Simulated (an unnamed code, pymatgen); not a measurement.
# Lattice constants of BaBr₂: measured and computed

BaBr₂, orthorhombic, space group Pnma (No. 62), with a = 8.276 Å, b = 4.960 Å and c = 9.926 Å, as measured (doi:10.1016/j.jssc.2011.09.004). The cell and the atoms were relaxed at zero pressure with three functionals in the unnamed code.

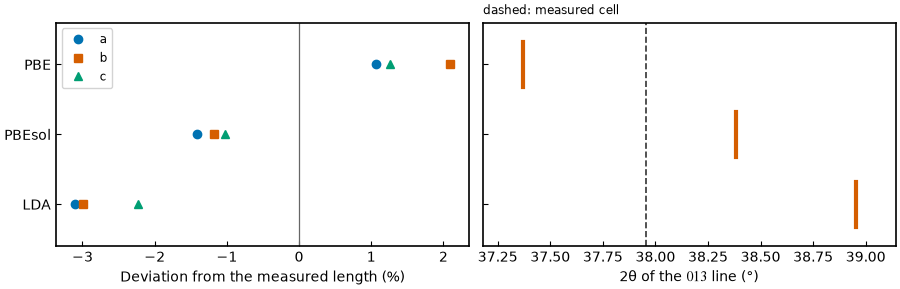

PBEsol comes closest to the measured volume (−3.6 %); LDA gives the smallest cell (−8.1 %) and PBE the largest (+4.5 %). LDA, PBEsol and PBE follow in their usual order: LDA binds most strongly, PBE least. In a powder pattern that matters: with Co Kα radiation (1.7903 Å) the (013) line stands at 37.96° for the measured cell and between 37.37° and 38.95° for the computed ones. The computed cells leave out thermal expansion and zero-point motion, which usually make a real cell slightly larger; the temperature of the measurement isn't recorded.

| functional | a (Å) | b (Å) | c (Å) | volume (%) |
| --- | --- | --- | --- | --- |
| measured | 8.276 | 4.960 | 9.926 |  |
| LDA | 8.018 | 4.811 | 9.705 | −8.1 |
| PBEsol | 8.158 | 4.902 | 9.825 | −3.6 |
| PBE | 8.364 | 5.064 | 10.051 | +4.5 |

Wall times of the underlying runs (BaBr2), all on 4 threads of Arm Neoverse V1, shared host:

| program | run | level | atoms | k-mesh | cutoff | wall time |
| --- | --- | --- | --- | --- | --- | --- |
| pymatgen | X-ray powder pattern | – | – | – | – | 2 s |
| unnamed code | cell relaxation | PBEsol | 12 | 4×6×3 | 420 eV | 47 s |
| unnamed code | cell relaxation | LDA | 12 | 4×6×3 | 420 eV | 57 s |
| unnamed code | cell relaxation | PBE | 12 | 4×6×3 | 420 eV | 59 s |
